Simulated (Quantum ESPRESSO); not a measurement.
# Which axis? Three views of SmNi₅

SmNi₅ in the hexagonal space group P6/mmm; a = 4.883 Å and c = 3.931 Å. This is the relaxed structure, by PBE with D3(BJ) dispersion in Quantum ESPRESSO.

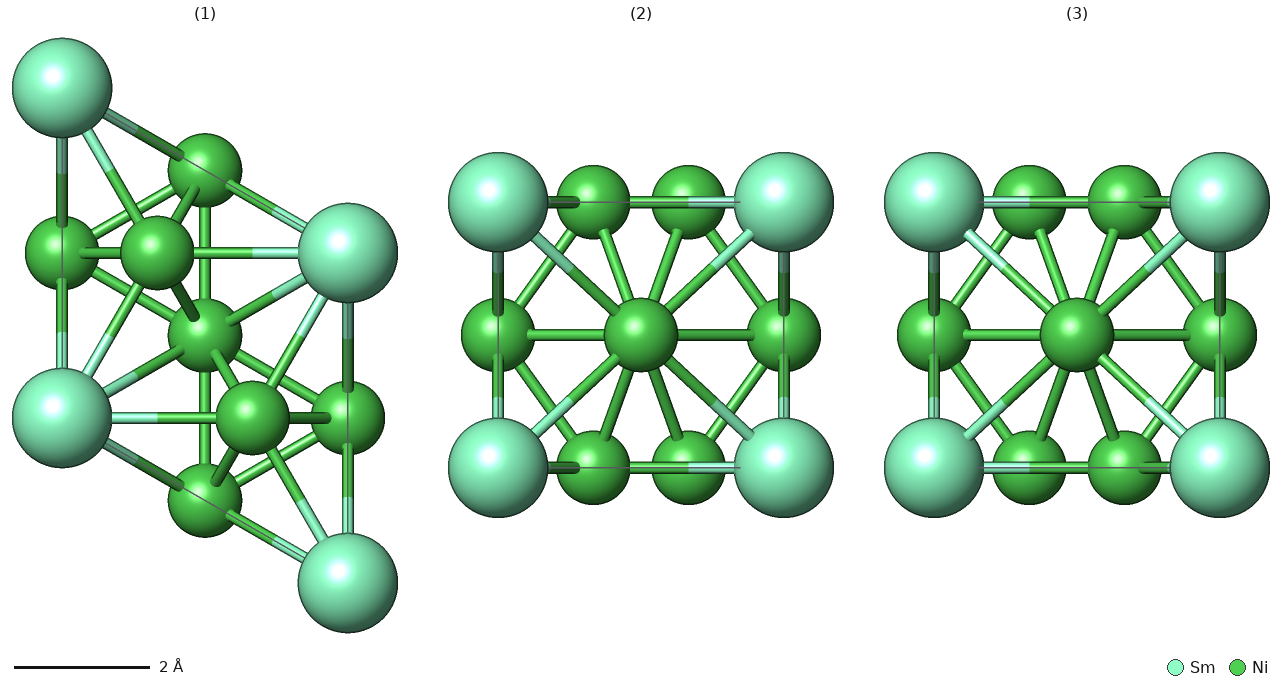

## Questions

1. Which panel looks down c?

## Answers

1. Panel (1). Down c the outline of a hexagonal cell is a rhombus with angles of 60° and 120°, 4.88 Å on a side. The other two show rectangles of 4.23 by 3.93 Å, since a and b make an angle of 120° and so one of them is seen foreshortened.

Atoms that lie behind one another merge in such a view: the 17 balls drawn show at 11 places down a, 11 places down b and 11 places down c.

Measured cost: 16 min on 4 MPI ranks of Arm Neoverse V1, shared host (Quantum ESPRESSO's pw.x, cell relaxation, PBE+D3(BJ), spin-polarised, SmNi5, 6 atoms, k-mesh 6×6×6, cutoff 1333.4 eV).

[This study's Quantum ESPRESSO runs used version 7.5.]
